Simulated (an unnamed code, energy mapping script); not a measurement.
**Spin model of CrTe2 monolayer from collinear orders**

How strongly do the moments of CrTe2 monolayer couple under PBE+U (3.5 eV)? The plan is to run several orders and fit a Heisenberg model.

Method: PBE with U = 3.5 eV on Cr d, ortho-atomic projectors; plane waves, U on orthogonalised atomic orbitals unless named otherwise, collinear spin, no spin–orbit coupling, in the unnamed code.

**1. Starting point**

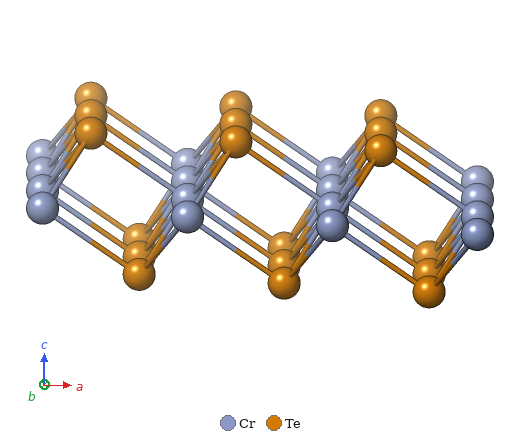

Start, viewed nearly edge on; chromium light blue, tellurium orange. 3×3×1 cells are drawn. Some periodic images of atoms are drawn too.

The cell holds 3 atoms: 1 Cr and 2 Te. Its edges and angles: a = 3.863 Å, b = 3.863 Å, c = 18.073 Å, α = 90.0°, β = 90.0°, γ = 120.0°. It derives from CrTe2. one layer cut from the bulk crystal, unrelaxed, 15 A of vacuum. Vacuum lies along c.

As a file:

```cif
data_structure
_symmetry_space_group_name_H-M 'P 1'
_symmetry_Int_Tables_number 1
_cell_length_a 3.8633
_cell_length_b 3.8633
_cell_length_c 18.0734
_cell_angle_alpha 90.000
_cell_angle_beta 90.000
_cell_angle_gamma 120.000
_cell_volume 233.60
loop_
_atom_site_label
_atom_site_type_symbol
_atom_site_fract_x
_atom_site_fract_y
_atom_site_fract_z
_atom_site_occupancy
Cr1 Cr 0.00000 0.00000 0.50000 1
Te2 Te 0.66667 0.33333 0.41497 1
Te3 Te 0.33333 0.66667 0.58503 1
```

The cell comes from a database of computed structures, and need not be the one that the compound takes in experiment.

The U corrects the self-interaction that lets semilocal functionals spread d and f electrons too far. Its value here is typed, not computed.

**2. A first run with parallel moments**

One run in the crystal's own cell, under PBE with U = 3.15 eV on Cr d, ortho-atomic projectors, shows which elements keep a moment. Transition or f elements with 0.3 μB or more enter the spin model; moments induced on other atoms do not.

The input, input.yaml:

```yaml
crystal:
  lattice:
    - [3.863259826, 0.0, 0.0]
    - [-1.931629913, 3.345681151, 0.0]
    - [0.0, 0.0, 18.073434]
  atoms:
    - { symbol: Cr, position: [0.0, 0.0, 0.5], spin: 3.0 }
    - { symbol: Te, position: [0.666666667, 0.333333333, 0.414974] }
    - { symbol: Te, position: [0.333333333, 0.666666667, 0.585026] }
magnetization:
  spin_polarized: true
kpoints:
  mp_grid: { grid: [8, 8, 1] }
hamiltonian:
  xc: pbe
  hubbard:
    sites: [{ species: Cr, l: d, u_eff: 3.15 }]
    projectors: ortho-atomic
scf:
  occupations: { method: fermi_dirac, width: 0.05 }
output:
  eigenvalues: true
```

The run is started by

```
> dft run input.yaml --threads 4 --pin off --max-ram 8192MiB --backend cpu --events-out ev --progress --plain --runs-dir out
```

Numbers of over 12 decimals in the logs are rounded to 6 here.

Log:

```text
Engine: dft, x86_64-unknown-linux-gnu
Pseudopotentials: kind: paw
Pseudopotential: Cr, paw, valence charge 14, recommended cutoff 420 eV (normal), Cr.paw
Pseudopotential: Te, paw, valence charge 16, recommended cutoff 420 eV (normal), Te.paw
Functional definition: PBE
  parameter kappa = 0.804
  parameter beta = 0.066725
  exchange = pbe_x(kappa = kappa, mu = beta*pi^2/3)
  correlation = pbe_c(beta = beta)
Crystal: 3 atoms, lattice volume = 233.603 Å³
Basis set: ecut = 420 eV, 4597 PW (Γ)
Bands: 30, of which v1, the nominal top of the filled ones, is band 23 counted from 1 (22 counted from 0)
Symmetry: 12 space group operations
Space group: P-3m1 (ITA 164), of the structure as read, at distance tolerance 6.2e-5 Å
Magnetic group: BNS 164.85 (UNI 1315), of the structure as read, at distance tolerance 6.2e-5 Å
k-points: 10 of 64
Non-local potential: Cr, projectors of the file, l = 0: 3, l = 1: 2, l = 2: 3, l = 3: 1
Non-local potential: Te, projectors of the file, l = 0: 2, l = 1: 2, l = 2: 2, l = 3: 2
PAW form: soft (Blöchl's): semilocal exchange-correlation on the pseudo side does not see the compensation charge
PAW one-centre angular grid: Cr, 590 points (default); XC on 64 Gauss nodes
PAW one-centre angular grid: Te, 590 points (default); XC on 64 Gauss nodes
Initial density: superposition of atomic densities (neutral atoms: chi_scale 0, normalization atom)
Starting moments: Σ|m| = 3 μB on 1 of 3 sites
Initial wavefunctions: pseudopotential atomic-orbital guess
Functional: x = pbe(κ = 0.804, μ = 0.219515), c = pbe(β = 0.066725)
SCF iter   1: F=—  HF=-17336.513742 eV  |F-HF|=—  |Δ(HF+E_count)|=         —  Δρ=4.27e-2 (↑4.27e-2 ↓1.90e-2)  dr2=9.77e0  dr2_m=5.79e-1  M=2.216 μB ∫|m|=3.441 μB  β_m=0.30  ethr=3.10e-3  ⟨swp⟩=10.3  Hψ=3097  notcnv=0
preconditioner: auto → Resta (q_TF=auto, 2.081 Å⁻¹)  ε∞=2.5  [insulator: Δε(μ)=0.115 eV  Ē_g=8.295 eV  σ=0.050 eV  W_gap=0.52  n_scr=40 (ndim 8)  ℏωp=10.3 eV  f_vac=0.618  D(μ)=2.83/eV (n_scr^D=8)  ε∞_Penn≈2.5  vacuum switching on, ρ_ref=5.0e-3 e/Å³]
spin=Collinear: Resta preconditioning applied to the charge; magnetization (m = ρ↑ − ρ↓) channel mixes plain (no charge-response kernel on spin).
SCF iter   2: F=—  HF=-17336.472128 eV  |F-HF|=—  |Δ(HF+E_count)|=   4.16e-2  Δρ=3.49e-2 (↑3.49e-2 ↓1.21e-2)  dr2=7.50e0  dr2_m=4.48e-1  M=2.970 μB ∫|m|=4.204 μB  β_m=1.00  ethr=3.10e-3  ⟨swp⟩=3.5  Hψ=1524  notcnv=0  defer=36
preconditioner: auto → none  [metal: Δε(μ)=0.096 eV  Ē_g=7.890 eV  σ=0.050 eV  W_gap=0.42  n_scr=40 (ndim 8)  ℏωp=10.3 eV  f_vac=0.619  D(μ)=2.30/eV (n_scr^D=6)]
[...]
SCF iter  10: F=—  HF=-17336.134504 eV  |F-HF|=—  |Δ(HF+E_count)|=   5.47e-3  Δρ=2.05e-4 (↑2.05e-4 ↓6.28e-5)  dr2=8.38e-5  dr2_m=3.10e-5  M=2.491 μB ∫|m|=4.693 μB  β_m=0.70  ethr=2.05e-7  ⟨swp⟩=3.3  Hψ=1406  notcnv=0  defer=30
SCF iter  11: F=—  HF=-17336.134610 eV  |F-HF|=—  |Δ(HF+E_count)|=   1.06e-4  Δρ=1.71e-4 (↑1.71e-4 ↓4.21e-5)  dr2=8.25e-5  dr2_m=2.19e-5  M=2.495 μB ∫|m|=4.685 μB  β_m=0.85  ethr=1.82e-7  ⟨swp⟩=1.5  Hψ=670  notcnv=0  defer=31
SCF iter  12: F=—  HF=-17336.134654 eV  |F-HF|=—  |Δ(HF+E_count)|=   4.34e-5  Δρ=9.77e-5 (↑9.77e-5 ↓2.00e-5)  dr2=2.02e-5  dr2_m=6.72e-6  M=2.500 μB ∫|m|=4.675 μB  β_m=0.93  ethr=1.79e-7  ⟨swp⟩=2.1  Hψ=696  notcnv=0  defer=31
SCF iter  13: F=—  HF=-17336.134667 eV  |F-HF|=—  |Δ(HF+E_count)|=   1.35e-5  Δρ=3.67e-5 (↑3.67e-5 ↓3.36e-5)  dr2=4.26e-5  dr2_m=2.92e-7  M=2.503 μB ∫|m|=4.671 μB  β_m=0.66  ethr=4.38e-8  ⟨swp⟩=2.1  Hψ=1033  notcnv=0  defer=31
SCF iter  14: F=-17336.134657 eV  HF=-17336.134657 eV  |F-HF|=2.85e-8  |Δ(HF+E_count)|=   1.04e-5  Δρ=3.83e-6 (↑3.83e-6 ↓3.26e-6)  dr2=1.71e-8  dr2_m=2.38e-8  M=2.503 μB ∫|m|=4.670 μB  ethr=2.17e-10  ⟨swp⟩=9.6  Hψ=3090  notcnv=0
SCF 1 converged in 14 iterations: F = -17336.134657 eV  dr2 = 1.71e-8
[...]
SCF converged after 14 iterations
Magnetization: 2.5029 μB (24.2515 up, 21.7485 down)
Absolute magnetization: 4.6748 μB (∫|ρ↑−ρ↓|, with the PAW one-centre terms)
Spin contamination: 0.7862 ħ² per cell (⟨S²⟩ above its minimum at these occupations)
Per-site moments (μB) at R_I (Å): [(3.299474, 1.117289), (-0.301988, 1.117289), (-0.301988, 1.117289)]
Free energy (F): -17336.134657 eV
Harris-Foulkes:  -17336.134657 eV  (|F-HF|=2.85e-8)
Internal energy: -17336.110088 eV  (E = F + TS)
E sigma→0 (E₀):  -17336.122372 eV
Entropy (-TS):   -0.024569 eV (-8.190 meV/atom)
Fermi energy:    -0.284361 eV
--- Per-component energies (eV) ---
  E_band       = -1196.390785
  E_kinetic    = 703.489777
  E_local      = -28239.914395  (includes V_loc(G=0)·N_el)
  E_nonlocal   = -536.027010
  E_hartree    = 14135.339826
  E_xc         = -386.595474
  E_vxc        = -384.064206  (∫ρ·V_xc dr)
  E_hubbard    = 1.631206  (on-site DFT+U / exact-exchange correction)
  E_vhub       = -4.550711  (the Hubbard potential's part of the band-sum identity)
  E_paw        = -10524.340718  (= ΣΔE_a)
  E_vpaw       = -1005.989451  (= ΣTr[D̂ρ^β])
  E_aug_tail   = -0.000017  (compensation charges beyond the density's cutoff)
  E_ewald      = 7510.306717
  E_smearing   = -0.024569  (= −TS)
  E_closure    = -0.000000  (closes the sum)
  Σ components = -17336.134657   (vs F -17336.134657, Δ=0.00e0)
--- Band table (eV; the first three rows and the last of 20) ---
  k-point 0 ↑: bands = [... 19 lower, -2.2652, -2.2652, -1.6303, -0.4314, 1.0571, 1.0571, 2.6385, 2.6385, ... 3 higher]
  k-point 1 ↑: bands = [... 19 lower, -2.3975, -2.3620, -1.7450, -0.1964, 0.2519, 0.8068, 1.7447, 2.4867, ... 3 higher]
  k-point 2 ↑: bands = [... 19 lower, -2.8225, -2.5722, -2.0083, -0.8077, -0.2905, 0.1530, 1.2028, 2.3101, ... 3 higher]
  k-point 9 ↓: bands = [... 19 lower, -2.2124, -1.4130, -1.2190, 3.3063, 3.3489, 3.7026, 3.8641, 3.9578, ... 3 higher]
Occupation matrices written to <dir>
```

The job ended after 5.2 s (4 threads of Intel Xeon Platinum 8375C at 2.90GHz (Ice Lake), shared host; peak memory 0.69 GiB; 16 s of CPU time).

Spin moment in the sphere by atom:

```tsv
atom	spin moment in the sphere (μB)
Cr1	3.30
Te2	-0.30
Te3	-0.30
```

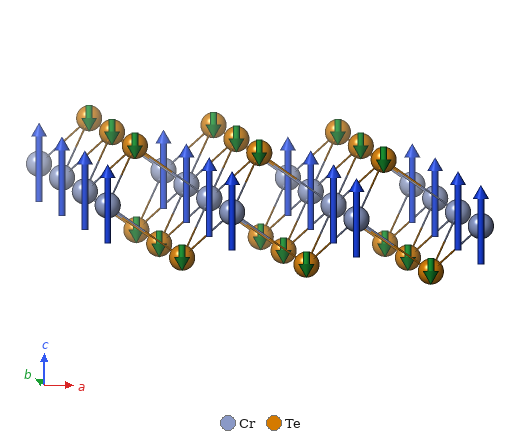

Spin moment in the sphere as arrows, the longest 3.30 μB. Up and down stand for the sign. Arrows give size and sign along the axis of quantisation, drawn up and down the page. Each arrow also spans its atom, so small moments look longer than they are. The two directions have two colours. 3×3×1 cells are drawn. Some periodic images of atoms are drawn too.

The run ends ferromagnetic; Cr carries the moments.

**3. One set of occupation matrices for all orders**

A corrected shell can settle in several orbital fillings. One parallel run, with an occupation width a fifth wider than the orders use, therefore is to supply the occupation matrices. All orders start from them.

input.yaml, the sections that differ from step 2:

```yaml
kpoints:
  mp_grid: { grid: [11, 11, 1] }
hamiltonian:
  xc: pbe
  hubbard:
    sites: [{ species: Cr, l: d, u_eff: 3.5 }]
    projectors: ortho-atomic
scf:
  occupations: { method: fermi_dirac, width: 0.06 }
# crystal, magnetization, output: as in step 2
```

Log:

```text
[...]
Crystal: 3 atoms, lattice volume = 233.603 Å³
Basis set: ecut = 420 eV, 4597 PW (Γ)
Bands: 30, of which v1, the nominal top of the filled ones, is band 23 counted from 1 (22 counted from 0)
Symmetry: 12 space group operations
[...]
k-points: 16 of 121
[...]
Starting moments: Σ|m| = 3 μB on 1 of 3 sites
[...]
SCF iter   1: F=—  HF=-17336.230297 eV  |F-HF|=—  |Δ(HF+E_count)|=         —  Δρ=4.18e-2 (↑4.18e-2 ↓1.94e-2)  dr2=9.59e0  dr2_m=5.50e-1  M=2.179 μB ∫|m|=3.522 μB  β_m=0.30  ethr=3.10e-3  ⟨swp⟩=9.7  Hψ=4951  notcnv=0
[...]
SCF iter  15: F=-17335.974955 eV  HF=-17335.974955 eV  |F-HF|=3.67e-9  |Δ(HF+E_count)|=   2.07e-8  Δρ=1.24e-6 (↑1.24e-6 ↓1.00e-6)  dr2=2.25e-9  dr2_m=2.21e-9  M=2.572 μB ∫|m|=4.728 μB  ethr=1.21e-10  ⟨swp⟩=1.0  Hψ=2628  notcnv=0
SCF 1 converged in 15 iterations: F = -17335.974955 eV  dr2 = 2.25e-9
[...]
Symmetry: 4 space group operations
k-points: 36 of 121
[...]
Starting moments: Σ|m| = 3 μB on 1 of 3 sites; this step starts from the density that it was given
[...]
SCF 2 converged in 7 iterations: F = -17335.974955 eV  dr2 = 3.28e-9
[...]
SCF 3 converged in 7 iterations: F = -17335.974955 eV  dr2 = 3.62e-9
an SCF from another whole filling of 1 corrected shell (1 electron), with 8 of the crystal's symmetry operations given up (36 k-points in place of 16), reached no lower state that the run goes on to. This is no proof of a minimum. Whole fillings of corrected shells: 2 of 2 tried, 0 with no close
SCF converged after 15 iterations
Magnetization: 2.5723 μB (24.2861 up, 21.7139 down)
Absolute magnetization: 4.7332 μB (∫|ρ↑−ρ↓|, with the PAW one-centre terms)
[...]
Per-site moments (μB) at R_I (Å): [(3.354764, 1.117289), (-0.300653, 1.117289), (-0.300653, 1.117289)]
Free energy (F): -17335.974955 eV
[...]
Internal energy: -17335.947845 eV  (E = F + TS)
E sigma→0 (E₀):  -17335.961400 eV
Entropy (-TS):   -0.027110 eV (-9.037 meV/atom)
Fermi energy:    -0.311034 eV
[...]
--- Band table (eV; the first three rows and the last of 32) ---
  k-point 0 ↑: bands = [... 19 lower, -2.3823, -2.3823, -1.7058, -0.4365, 1.0522, 1.0522, 2.6134, 2.6134, ... 3 higher]
  k-point 1 ↑: bands = [... 19 lower, -2.4482, -2.4328, -1.7626, -0.2961, 0.5642, 0.9164, 2.0490, 2.5220, ... 3 higher]
  k-point 2 ↑: bands = [... 19 lower, -2.6660, -2.5609, -1.9418, -0.3339, -0.0797, 0.5300, 1.2538, 2.3682, ... 3 higher]
  k-point 15 ↓: bands = [... 19 lower, -2.3076, -1.3616, -1.2000, 3.5188, 3.5372, 3.8546, 3.9839, 4.1180, ... 3 higher]
Occupation matrices written to <dir>
```

Wall time 1.8 min (4 threads); peak memory 1.4 GiB.

Read from the output:

| Item | Value |
| --- | --- |
| final state | ferromagnetic |
| electrons in the corrected shells | 4.956 e |
| largest moment | 3.355 μB |

**4. Order 1: parallel, cell A of 6 atoms**

Each cell gets its own parallel run on the same mesh, so that most of the mesh error cancels in the differences.

The input, input.yaml:

```yaml
crystal:
  lattice:
    - [3.863259826, 0.0, 0.0]
    - [-3.863259826, 6.691362302, 0.0]
    - [0.0, 0.0, 18.073434]
  atoms:
    - { symbol: Cr, position: [0.0, 0.0, 0.5], spin: 3.0 }
    - { symbol: Cr, position: [0.0, 0.5, 0.5], spin: 3.0 }
    - { symbol: Te, position: [0.666666667, 0.166666666, 0.414974] }
    - { symbol: Te, position: [0.666666667, 0.666666667, 0.414974] }
    - { symbol: Te, position: [0.333333333, 0.333333334, 0.585026] }
    - { symbol: Te, position: [0.333333333, 0.833333333, 0.585026] }
magnetization:
  spin_polarized: true
kpoints:
  mp_grid: { grid: [12, 6, 1] }
hamiltonian:
  xc: pbe
  hubbard:
    sites:
      - { species: Cr, l: d, u_eff: 3.5 }
      - { site: 0, l: d, u_eff: 3.5, starting_ns: [{ spin: up, occupation_matrix: cr1_major }, { spin: down, occupation_matrix: cr1_minor }] }
      - { site: 1, l: d, u_eff: 3.5, starting_ns: [{ spin: up, occupation_matrix: cr1_major }, { spin: down, occupation_matrix: cr1_minor }] }
    projectors: ortho-atomic
    occupation_matrices:
      cr1_major:
        matrix:
          - [0.983, 0.0, 0.0, 0.0, 0.0]
          - [0.0, 0.783, 0.0, 0.0, -0.133]
          - [0.0, 0.0, 0.783, -0.133, 0.0]
          - [0.0, 0.0, -0.133, 0.884, 0.0]
          - [0.0, -0.133, 0.0, 0.0, 0.884]
      cr1_minor:
        matrix:
          - [0.05, 0.0, 0.0, 0.0, 0.0]
          - [0.0, 0.177, 0.0, 0.0, 0.091]
          - [0.0, 0.0, 0.177, 0.091, 0.0]
          - [0.0, 0.0, 0.091, 0.116, 0.0]
          - [0.0, 0.091, 0.0, 0.0, 0.116]
scf:
  occupations: { method: fermi_dirac, width: 0.05 }
output:
  eigenvalues: true
  write_density: true
  write_potential: true
  elf: true
  volumetric_format: npy
```

Log:

```text
[...]
Crystal: 6 atoms, lattice volume = 467.207 Å³
Basis set: ecut = 420 eV, 9151 PW (Γ)
Bands: 59, of which v1, the nominal top of the filled ones, is band 46 counted from 1 (45 counted from 0)
Symmetry: 8 space group operations
[...]
k-points: 25 of 72
[...]
Starting moments: Σ|m| = 6 μB on 2 of 6 sites
[...]
SCF iter   1: F=—  HF=-34672.824703 eV  |F-HF|=—  |Δ(HF+E_count)|=         —  Δρ=3.81e-2 (↑3.81e-2 ↓1.92e-2)  dr2=1.63e1  dr2_m=9.14e-1  M=4.793 μB ∫|m|=7.141 μB  β_m=1.00  ethr=3.10e-3  ⟨swp⟩=10.8  Hψ=13404  notcnv=0  defer=21
[...]
SCF iter  15: F=-34671.946010 eV  HF=-34671.946010 eV  |F-HF|=1.46e-9  |Δ(HF+E_count)|=   4.22e-8  Δρ=7.11e-7 (↑7.11e-7 ↓3.23e-7)  dr2=2.77e-9  dr2_m=6.94e-10  M=5.127 μB ∫|m|=9.494 μB  ethr=6.77e-11  ⟨swp⟩=1.0  Hψ=7916  notcnv=0
SCF 1 converged in 15 iterations: F = -34671.946010 eV  dr2 = 2.77e-9
[...]
WARN: The output density's exchange-correlation potential varies sharply where the density is thin. Do not read a vacuum level from v_tot or v_xc, or from such a field of the output density. On a cell that repeats whose density bears no net charge and no dipole along the vacuum's axis use v_es (v_loc + v_h of the components); under efield.dipole_correction with no amplitude use v_es + v_field, which holds any externa [...]
SCF converged after 15 iterations
an eigenvalue changed by more than its tolerance at an iteration that met the thresholds in force, so the SCF went on 1 time: the last check found none over its tolerance
Magnetization: 5.1273 μB (48.5636 up, 43.4364 down)
Absolute magnetization: 9.5043 μB (∫|ρ↑−ρ↓|, with the PAW one-centre terms)
[...]
Per-site moments (μB) at R_I (Å): [(3.359428, 1.117289), (3.359428, 1.117289), (-0.303849, 1.117289), (-0.303849, 1.117289), (-0.303849, 1.117289), (-0.303849, 1.117289)]
Free energy (F): -34671.946010 eV
[...]
Internal energy: -34671.912895 eV  (E = F + TS)
E sigma→0 (E₀):  -34671.929452 eV
Entropy (-TS):   -0.033115 eV (-5.519 meV/atom)
Fermi energy:    -0.299412 eV
[...]
--- Specified on-site occupations, and those of the state reported ---
  electrons in the specified blocks: 9.9060 specified, 9.9093 found
  site 0 (l=d) ↓: largest change of an orbital's occupation 0.0016; electrons 0.6360 specified, 0.6336 found; spectral distance 0.0017
[...]
site 0 (l=d) ↑: largest change of an orbital's occupation 0.0010; electrons 4.3170 specified, 4.3211 found; spectral distance 0.0018
[...]
--- Band table (eV; the first three rows and the last of 50) ---
  k-point 0 ↑: bands = [... 42 lower, -2.0527, -1.7687, -1.7110, -1.3365, -1.0125, -0.4350, 1.0442, 1.0442, ... 9 higher]
  k-point 1 ↑: bands = [... 42 lower, -2.0855, -1.7595, -1.7586, -1.1177, -0.8147, -0.3148, 0.6244, 0.9299, ... 9 higher]
  k-point 2 ↑: bands = [... 42 lower, -2.1554, -1.9115, -1.4001, -0.7563, -0.3790, -0.2206, -0.0701, 0.6004, ... 9 higher]
  k-point 24 ↓: bands = [... 42 lower, -0.9313, -0.9313, 3.2808, 3.2808, 3.5958, 3.5958, 3.7653, 3.7653, ... 9 higher]
Occupation matrices written to <dir>
```

Run time: 47 s. Hardware: 4 threads; peak memory 2.2 GiB.

Spin moment in the sphere by atom:

```tsv
atom	spin moment in the sphere (μB)
Cr1	3.36
Cr2	3.36
Te3	-0.30
Te4	-0.30
Te5	-0.30
Te6	-0.30
```

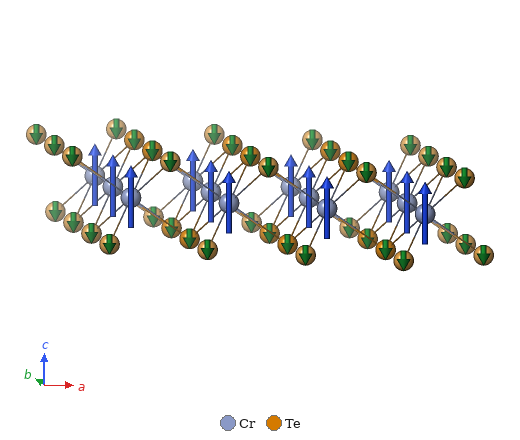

Spin moment in the sphere as arrows, the longest 3.36 μB. Up and down stand for the sign. Arrows give size and sign along the axis of quantisation, drawn up and down the page. Each arrow also spans its atom, so small moments look longer than they are. The two directions have two colours. 3×1×1 cells are drawn. Some periodic images of atoms are drawn too.

The run ends ferromagnetic.

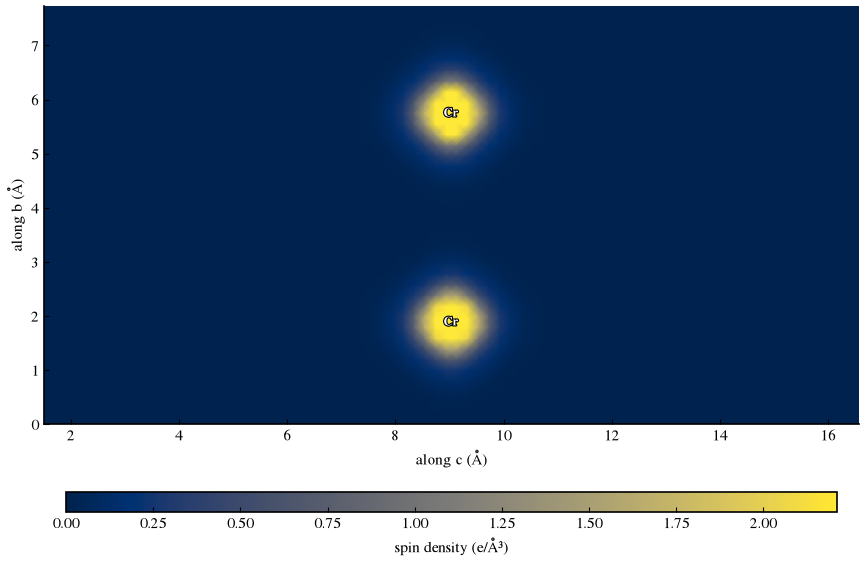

Spin density in the cb plane at fractional x = 0.000, with atoms of Cr within 0.2 Å of it. The map starts off the cell's origin, so that atoms lie inside it. The far vacuum is left out of the map.

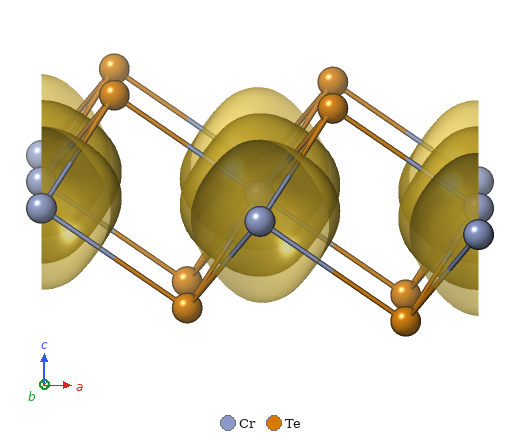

Surface of spin density = 0.074 e/Å³, which holds about 70 % of the integral of its size. 2×1×1 cells are drawn.

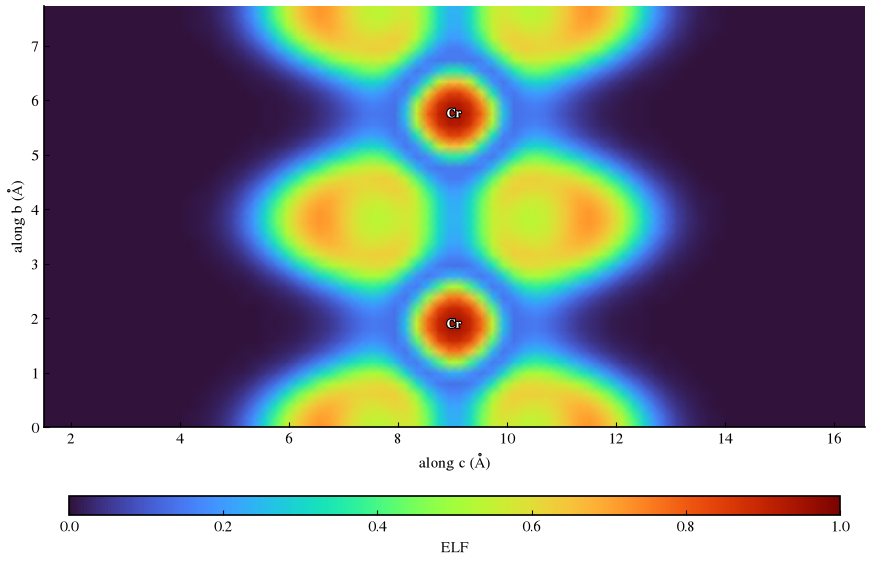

ELF in the cb plane at fractional x = 0.000, with atoms of Cr within 0.2 Å of it. It is the smooth field of the valence electrons, not physical close to the nuclei. The map starts off the cell's origin, so that atoms lie inside it. The far vacuum is left out of the map.

(Part 1 of 3 ends here.)

[Logs and program files are shortened in this print: banners, set-up blocks, solver, clock and traceback lines can be left out without a mark of their own.]

[Logs are printed without paths, hosts, clocks, repeated set-up lines and the standing remarks that a program may print on its own settings, such as how far it seeks lower states.]

[Hosts, paths, dates, database ids (printed as entryN), source tags and the programs' standing remarks are cut or masked in the printed files.]

[Where a cell is said to come from a database of computed structures, the database is the Materials Project.]
